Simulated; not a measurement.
# CHAlP (quartet): one geometry, many settings

What do other methods and options give for CHAlP (quartet) at this geometry, and how long do they take?

The runs use an electronic-structure code, Gaussian basis; the settings change from run to run.

26 further runs of the same task are left out: 13 that didn't finish, 13 set aside as unsound or not needed.

## Step 1: The system

The geometry is a PBE0/def2-TZVP stationary point (not a proven minimum).

4 atoms, charge 0, spin multiplicity 4.

Atoms are counted from 1 here; the program's logs count them from 0.

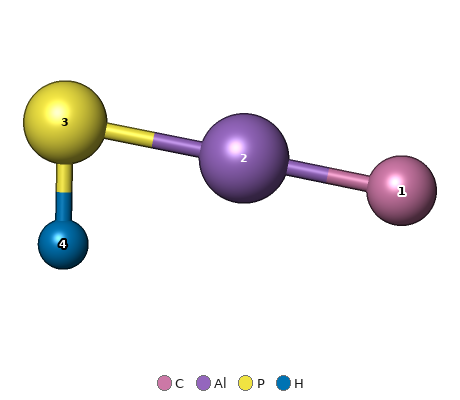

The geometry (carbon pink, aluminium purple, phosphorus yellow, hydrogen blue); atoms are numbered from 1 in the order of the file.

## Step 2: HF/cc-pVDZ

Contents of in.yaml:

```yaml
crystal:
  periodic: [false, false, false]
  atoms:
    - {symbol: C, position_ang: [0.000000, 0.039970, 2.541179]}
    - {symbol: Al, position_ang: [0.000000, -0.007874, 0.644798]}
    - {symbol: P, position_ang: [0.000000, -0.053217, -1.505512]}
    - {symbol: H, position_ang: [0.000000, 1.369829, -1.277445]}
basis:
  gaussian: {orbitals: cc-pVDZ}
magnetization: {spin_polarized: false, initial_magnetization: 3}
hamiltonian: {xc: hf}
output: {forces: true, orbitals: {seedname: orbitals}}
```

The run is started by

```
> dft run in.yaml --threads 1 --pin off --events-out ev --progress --plain --max-ram 2393MiB
```

What it wrote:

```text
Functional definition: HF
  name "HF"
  cite "Fock, Z. Phys. 61, 126 (1930) doi:10.1007/BF01340294"
  parent pbe
  exchange = exact_x
  correlation = 0
552 factors; integrals over basis functions are off by at most 1.2e-3 eV
mean field evaluation 1: about -16894.5399 eV, gradient 1.2e1 eV
mean field evaluation 2: about -16894.5443 eV, gradient 1.2e1 eV
mean field evaluation 4: about -16896.5666 eV, gradient 3.9e0 eV
mean field evaluation 8: about -16896.8819 eV, gradient 3.4e-1 eV
mean field evaluation 16: about -16830.9206 eV, gradient 1.2e2 eV
mean field evaluation 32: about -16894.8370 eV, gradient 2.3e0 eV
mean field evaluation 64: about -16889.4272 eV, gradient 7.9e0 eV
mean field -16896.88446987 eV, -620.9490511481 hartree, gradient 1.3e-5 eV, S^2 3.750000; 0 other end points of the search recorded, 0 dependent functions left out
the calculation of the forces begins
reference -16896.88446987 eV, -620.9490511481 hartree; 19, 16 occupied and 36, 39 virtual orbitals, 552 factors
Total energy: -16896.88446987 eV, -620.9490511481 hartree
Atom 0 at     0.000000     0.039970     2.541179 Å, force    -0.000000     0.035869     0.311093 eV/Å
Atom 1 at     0.000000    -0.007874     0.644798 Å, force    -0.000000    -0.161619    -0.250429 eV/Å
Atom 2 at     0.000000    -0.053217    -1.505512 Å, force     0.000000     0.056401     0.082829 eV/Å
Atom 3 at     0.000000     1.369829    -1.277445 Å, force    -0.000000     0.069349    -0.143493 eV/Å
Dipole moment:    -0.000000     0.076479     0.663473 e Å
```

It took 1.2 s on 1 thread of Arm Neoverse V1, shared host.

## Step 3: MP2 on ROHF/6-31G*

Edit in.yaml of step 2 so:

```diff
@@ -8,5 +8,5 @@
 basis:
-  gaussian: {orbitals: cc-pVDZ}
+  gaussian: {orbitals: "6-31G*"}
 magnetization: {spin_polarized: false, initial_magnetization: 3}
-hamiltonian: {xc: hf}
-output: {forces: true, orbitals: {seedname: orbitals}}
+correlation: {method: mp2, electrons: outside_noble_gas}
+output: {forces: true}
```

Same command.

What it wrote (excerpt; [...] marks lines left out):

```text
Functional definition: HF
  name "HF"
  cite "Fock, Z. Phys. 61, 126 (1930) doi:10.1007/BF01340294"
  parent pbe
[...]
504 factors; integrals over basis functions are off by at most 1.0e-3 eV
[...]
mean field -16895.80970673 eV, -620.9095543312 hartree, gradient 1.9e-6 eV, S^2 3.750000; 2 other end points of the search recorded, 0 dependent functions left out
[...]
11 core orbitals not correlated: weight in the atoms' cores, before any rotation towards them, 1.000 or more for the frozen orbitals, at most 0.000 for the correlated occupied ones
reference -16895.80970673 eV, -620.9095543312 hartree; 8, 5 occupied and 36, 39 virtual orbitals, 504 factors
second order -5.70987493 eV of doubles, -0.03071180 eV of singles
[...]
Total energy: -16901.55029346 eV, -621.1205170024 hartree
Atom 0 at     0.000000     0.039970     2.541179 Å, force    -0.000000    -0.006406     0.237650 eV/Å
Atom 1 at     0.000000    -0.007874     0.644798 Å, force     0.000000    -0.011691    -0.265424 eV/Å
Atom 2 at     0.000000    -0.053217    -1.505512 Å, force    -0.000000     0.014492     0.070185 eV/Å
Atom 3 at     0.000000     1.369829    -1.277445 Å, force     0.000000     0.003606    -0.042411 eV/Å
Dipole moment:    -0.000000     0.085079     0.457461 e Å
```

Run time: 2.9 s. Hardware: 1 thread of Arm Neoverse V1, shared host.

## Step 4: CCSD on ROHF/STO-3G

Edit in.yaml of step 3 so:

```diff
@@ -8,5 +8,6 @@
 basis:
-  gaussian: {orbitals: "6-31G*"}
+  gaussian: {orbitals: STO-3G}
 magnetization: {spin_polarized: false, initial_magnetization: 3}
-correlation: {method: mp2, electrons: outside_noble_gas}
+hamiltonian: {pseudopotentials: {relativity: scalar}}
+correlation: {method: ccsd, electrons: outside_noble_gas}
 output: {forces: true}
```

Same command.

What it wrote (excerpt; [...] marks lines left out):

```text
Functional definition: HF
  name "HF"
  cite "Fock, Z. Phys. 61, 126 (1930) doi:10.1007/BF01340294"
  parent pbe
[...]
266 factors; integrals over basis functions are off by at most 5.3e-5 eV
[...]
mean field -16725.81261282 eV, -614.6622763581 hartree, gradient 9.2e-6 eV, S^2 3.750000; 3 other end points of the search recorded, 0 dependent functions left out
[...]
determinant -16725.81261282 eV, -614.6622763581 hartree, with singles and doubles -16728.65697305 eV, -614.7668046687 hartree
determinant -16724.92033372 eV, -614.6294857059 hartree, with singles and doubles -16727.89798329 eV, -614.7389123092 hartree
11 core orbitals not correlated: weight in the atoms' cores, before any rotation towards them, 0.999 or more for the frozen orbitals, at most 0.000 for the correlated occupied ones
reference -16725.81261282 eV, -614.6622763581 hartree; 8, 5 occupied and 5, 8 virtual orbitals, 266 factors
second order -2.02020192 eV of doubles, -0.01337218 eV of singles
cycle   1  -2.84556586 eV  change   -1.2e-3 eV  update   4.9e-3
[...]
cycle  12  -2.85418962 eV  change   -2.1e-7 eV  update   1.6e-6
WARN: the results are in doubt because among natural orbitals full CI differs from the method by -0.090 eV
[...]
Total energy: -16728.66680244 eV, -614.7671658920 hartree
Relativity: scalar
Atom 0 at     0.000000     0.039970     2.541179 Å, force    -0.000000    -0.034456    -0.991921 eV/Å
Atom 1 at     0.000000    -0.007874     0.644798 Å, force     0.000000    -0.185709    -0.818241 eV/Å
Atom 2 at     0.000000    -0.053217    -1.505512 Å, force    -0.000000     0.358831     2.119963 eV/Å
Atom 3 at     0.000000     1.369829    -1.277445 Å, force    -0.000000    -0.138666    -0.309800 eV/Å
Dipole moment:     0.000000     0.001844     0.319580 e Å
In doubt: among natural orbitals full CI differs from the method by -0.090 eV
```

It took 1.1 s on 1 thread of Arm Neoverse V1, shared host.

From the report: correlation -2.8542 eV; T1 0.052; largest double amplitude 0.11. The program marks this result as in doubt; its last lines say why.

## Step 5: CCSD on UHF/cc-pVDZ

Edit in.yaml of step 4 so:

```diff
@@ -8,4 +8,4 @@
 basis:
-  gaussian: {orbitals: STO-3G}
-magnetization: {spin_polarized: false, initial_magnetization: 3}
+  gaussian: {orbitals: cc-pVDZ}
+magnetization: {spin_polarized: true, initial_magnetization: 3}
 hamiltonian: {pseudopotentials: {relativity: scalar}}
```

The command is unchanged.

What it wrote (excerpt; [...] marks lines left out):

```text
Functional definition: HF
  name "HF"
  cite "Fock, Z. Phys. 61, 126 (1930) doi:10.1007/BF01340294"
  parent pbe
[...]
552 factors; integrals over basis functions are off by at most 1.2e-3 eV
[...]
mean field -16927.91720171 eV, -622.0894830084 hartree, gradient 1.8e-6 eV, S^2 3.805931; 15 other end points of the search recorded, 0 dependent functions left out
determinant -16927.91720171 eV, -622.0894830084 hartree, with singles and doubles -16935.15954653 eV, -622.3556342714 hartree
determinant -16926.71173982 eV, -622.0451831012 hartree, with singles and doubles -16934.27685538 eV, -622.3231959702 hartree
determinant -16926.30550313 eV, -622.0302541781 hartree, with singles and doubles -16933.51221362 eV, -622.2950959038 hartree
determinant -16925.58540427 eV, -622.0037910331 hartree, with singles and doubles -16932.14789217 eV, -622.2449580151 hartree
[...]
11 core orbitals not correlated: weight in the atoms' cores, before any rotation towards them, 1.000 or more for the frozen orbitals, at most 0.000 for the correlated occupied ones
reference -16927.91720171 eV, -622.0894830084 hartree; 8, 5 occupied and 36, 39 virtual orbitals, 552 factors
second order -6.15748160 eV of doubles, -0.00000000 eV of singles
cycle   1  -7.24342870 eV  change   -1.1e-3 eV  update   2.7e-3
[...]
cycle  14  -7.24637576 eV  change   -6.0e-7 eV  update   2.9e-7
[...]
Total energy: -16935.16357747 eV, -622.3557824057 hartree
Relativity: scalar
Atom 0 at     0.000000     0.039970     2.541179 Å, force     0.000000     0.014339     0.577859 eV/Å
Atom 1 at     0.000000    -0.007874     0.644798 Å, force    -0.000000    -0.027660    -0.032183 eV/Å
Atom 2 at     0.000000    -0.053217    -1.505512 Å, force    -0.000000    -0.191996    -0.540747 eV/Å
Atom 3 at     0.000000     1.369829    -1.277445 Å, force     0.000000     0.205317    -0.004930 eV/Å
Dipole moment:     0.000000     0.061020     0.331390 e Å
```

Wall time 17 s (1 thread of Arm Neoverse V1, shared host).

From the report: ⟨S²⟩ of the determinant 3.806 (pure quartet: 3.75); correlation -7.2464 eV; T1 0.032; largest double amplitude 0.08.

## Step 6: MRCISD+Q(relaxed)(7,8)/STO-3G

Contents of in.yaml:

```yaml
crystal:
  periodic: [false, false, false]
  atoms:
    - {symbol: C, position_ang: [0.000000, 0.039970, 2.541179]}
    - {symbol: Al, position_ang: [0.000000, -0.007874, 0.644798]}
    - {symbol: P, position_ang: [0.000000, -0.053217, -1.505512]}
    - {symbol: H, position_ang: [0.000000, 1.369829, -1.277445]}
basis:
  gaussian: {orbitals: STO-3G}
magnetization: {spin_polarized: false, initial_magnetization: 3}
correlation: {method: fic_mrcisd_q_relaxed, electrons: outside_noble_gas, active_space: {window: {electrons: 7, orbitals: 8}, states: [{multiplicity: 4, weights: [1, 0.5]}, {multiplicity: 6, weights: [1]}], root: 1}}
accuracy: high
scf: {lower_state_search: light}
```

Same command.

What it wrote:

```text
Functional definition: HF
  name "HF"
  cite "Fock, Z. Phys. 61, 126 (1930) doi:10.1007/BF01340294"
  parent pbe
  exchange = exact_x
  correlation = 0
423 factors; integrals over basis functions are off by at most 4.7e-9 eV
mean field evaluation 1: about -16696.5463 eV, gradient 1.9e1 eV
mean field evaluation 2: about -16696.5684 eV, gradient 1.9e1 eV
mean field evaluation 4: about -16698.1507 eV, gradient 4.3e0 eV
mean field evaluation 8: about -16698.3487 eV, gradient 4.6e-2 eV
mean field evaluation 16: about -16695.6031 eV, gradient 1.8e1 eV
mean field evaluation 32: about -16698.3479 eV, gradient 4.0e-5 eV
mean field -16699.25479414 eV, -613.6862945233 hartree, gradient 1.3e-8 eV, S^2 3.750000; 3 other end points of the search recorded, 0 dependent functions left out
reference -16699.25479414 eV, -613.6862945233 hartree; 19, 16 occupied and 5, 8 virtual orbitals, 423 factors
state -16700.57925803 eV, -613.7349676734 hartree
state -16699.58709228 eV, -613.6985062547 hartree
contracted CI cycle   1: correlation -0.00000000 eV, -0.0000000000 hartree, residual 7.39e0 eV
contracted CI cycle   2: correlation -1.52566789 eV, -0.0560672607 hartree, residual 1.72e0 eV
contracted CI cycle   3: correlation -1.62049538 eV, -0.0595521069 hartree, residual 6.78e-1 eV
contracted CI cycle   4: correlation -1.63384693 eV, -0.0600427672 hartree, residual 3.21e-1 eV
contracted CI cycle   5: correlation -1.63680450 eV, -0.0601514560 hartree, residual 1.63e-1 eV
contracted CI cycle   6: correlation -1.63756610 eV, -0.0601794441 hartree, residual 7.86e-2 eV
contracted CI cycle   7: correlation -1.63774120 eV, -0.0601858790 hartree, residual 3.56e-2 eV
contracted CI cycle   8: correlation -1.63777676 eV, -0.0601871860 hartree, residual 1.73e-2 eV
contracted CI cycle   9: correlation -1.63778613 eV, -0.0601875303 hartree, residual 8.98e-3 eV
contracted CI cycle  10: correlation -1.63778861 eV, -0.0601876214 hartree, residual 4.64e-3 eV
contracted CI cycle  11: correlation -1.63778927 eV, -0.0601876457 hartree, residual 2.30e-3 eV
contracted CI cycle  12: correlation -1.63778944 eV, -0.0601876517 hartree, residual 1.11e-3 eV
contracted CI cycle  13: correlation -1.63778948 eV, -0.0601876532 hartree, residual 5.30e-4 eV
contracted CI cycle  14: correlation -1.63778949 eV, -0.0601876535 hartree, residual 2.46e-4 eV
contracted CI cycle  15: correlation -1.63778949 eV, -0.0601876536 hartree, residual 1.10e-4 eV
contracted CI cycle  16: correlation -1.63778949 eV, -0.0601876536 hartree, residual 4.97e-5 eV
contracted CI cycle  17: correlation -1.63778949 eV, -0.0601876536 hartree, residual 2.27e-5 eV
contracted CI cycle  18: correlation -1.63778949 eV, -0.0601876536 hartree, residual 9.76e-6 eV
state -16700.57925803 eV, -613.7349676734 hartree; corrected -16702.31254441 eV, -613.7986647729 hartree
contracted CI cycle   1: correlation -0.00000000 eV, -0.0000000000 hartree, residual 7.64e0 eV
contracted CI cycle   2: correlation -1.64627519 eV, -0.0604994972 hartree, residual 1.94e0 eV
contracted CI cycle   3: correlation -1.77545118 eV, -0.0652466274 hartree, residual 9.25e-1 eV
contracted CI cycle   4: correlation -1.80492565 eV, -0.0663297941 hartree, residual 5.34e-1 eV
contracted CI cycle   5: correlation -1.81572398 eV, -0.0667266254 hartree, residual 3.31e-1 eV
contracted CI cycle   6: correlation -1.82071113 eV, -0.0669098997 hartree, residual 2.16e-1 eV
contracted CI cycle   7: correlation -1.82256737 eV, -0.0669781154 hartree, residual 1.46e-1 eV
contracted CI cycle   8: correlation -1.82336229 eV, -0.0670073282 hartree, residual 9.31e-2 eV
contracted CI cycle   9: correlation -1.82364649 eV, -0.0670177725 hartree, residual 4.86e-2 eV
contracted CI cycle  10: correlation -1.82372133 eV, -0.0670205226 hartree, residual 2.26e-2 eV
contracted CI cycle  11: correlation -1.82373812 eV, -0.0670211399 hartree, residual 1.12e-2 eV
contracted CI cycle  12: correlation -1.82374216 eV, -0.0670212881 hartree, residual 5.21e-3 eV
contracted CI cycle  13: correlation -1.82374295 eV, -0.0670213172 hartree, residual 2.33e-3 eV
contracted CI cycle  14: correlation -1.82374310 eV, -0.0670213227 hartree, residual 1.01e-3 eV
contracted CI cycle  15: correlation -1.82374313 eV, -0.0670213238 hartree, residual 4.60e-4 eV
contracted CI cycle  16: correlation -1.82374313 eV, -0.0670213240 hartree, residual 2.24e-4 eV
contracted CI cycle  17: correlation -1.82374314 eV, -0.0670213241 hartree, residual 9.41e-5 eV
contracted CI cycle  18: correlation -1.82374314 eV, -0.0670213241 hartree, residual 4.32e-5 eV
contracted CI cycle  19: correlation -1.82374314 eV, -0.0670213241 hartree, residual 2.15e-5 eV
contracted CI cycle  20: correlation -1.82374314 eV, -0.0670213241 hartree, residual 1.02e-5 eV
contracted CI cycle  21: correlation -1.82374314 eV, -0.0670213241 hartree, residual 4.76e-6 eV
state -16699.58709228 eV, -613.6985062547 hartree; corrected -16701.53080324 eV, -613.7699363148 hartree
state -16697.07471753 eV, -613.6061781855 hartree
contracted CI cycle   1: correlation 0.00000000 eV, 0.0000000000 hartree, residual 6.97e0 eV
contracted CI cycle   2: correlation -1.38975803 eV, -0.0510726655 hartree, residual 1.67e0 eV
contracted CI cycle   3: correlation -1.48237356 eV, -0.0544762237 hartree, residual 7.26e-1 eV
contracted CI cycle   4: correlation -1.49876631 eV, -0.0550786460 hartree, residual 3.52e-1 eV
contracted CI cycle   5: correlation -1.50284036 eV, -0.0552283646 hartree, residual 1.76e-1 eV
contracted CI cycle   6: correlation -1.50417920 eV, -0.0552775659 hartree, residual 1.22e-1 eV
contracted CI cycle   7: correlation -1.50488356 eV, -0.0553034507 hartree, residual 7.93e-2 eV
contracted CI cycle   8: correlation -1.50529495 eV, -0.0553185692 hartree, residual 6.13e-2 eV
contracted CI cycle   9: correlation -1.50544132 eV, -0.0553239479 hartree, residual 3.54e-2 eV
contracted CI cycle  10: correlation -1.50548687 eV, -0.0553256221 hartree, residual 1.73e-2 eV
contracted CI cycle  11: correlation -1.50549787 eV, -0.0553260261 hartree, residual 8.37e-3 eV
contracted CI cycle  12: correlation -1.50550026 eV, -0.0553261141 hartree, residual 4.19e-3 eV
contracted CI cycle  13: correlation -1.50550081 eV, -0.0553261343 hartree, residual 1.95e-3 eV
contracted CI cycle  14: correlation -1.50550093 eV, -0.0553261389 hartree, residual 8.76e-4 eV
contracted CI cycle  15: correlation -1.50550096 eV, -0.0553261397 hartree, residual 4.00e-4 eV
contracted CI cycle  16: correlation -1.50550096 eV, -0.0553261399 hartree, residual 1.83e-4 eV
contracted CI cycle  17: correlation -1.50550096 eV, -0.0553261400 hartree, residual 8.25e-5 eV
contracted CI cycle  18: correlation -1.50550096 eV, -0.0553261400 hartree, residual 4.07e-5 eV
contracted CI cycle  19: correlation -1.50550096 eV, -0.0553261400 hartree, residual 1.79e-5 eV
state -16697.07471753 eV, -613.6061781855 hartree; corrected -16698.66354900 eV, -613.6645666649 hartree
Total energy: -16701.53080324 eV, -613.7699363148 hartree
```

It took 15 s on 1 thread of Arm Neoverse V1, shared host.

From the report: 790 determinants; active occupations (of the averaged states) 1.94, 1.35, 1.16, 0.99, 0.99, 0.46, 0.08, 0.04.

[end of part 1 of 2]
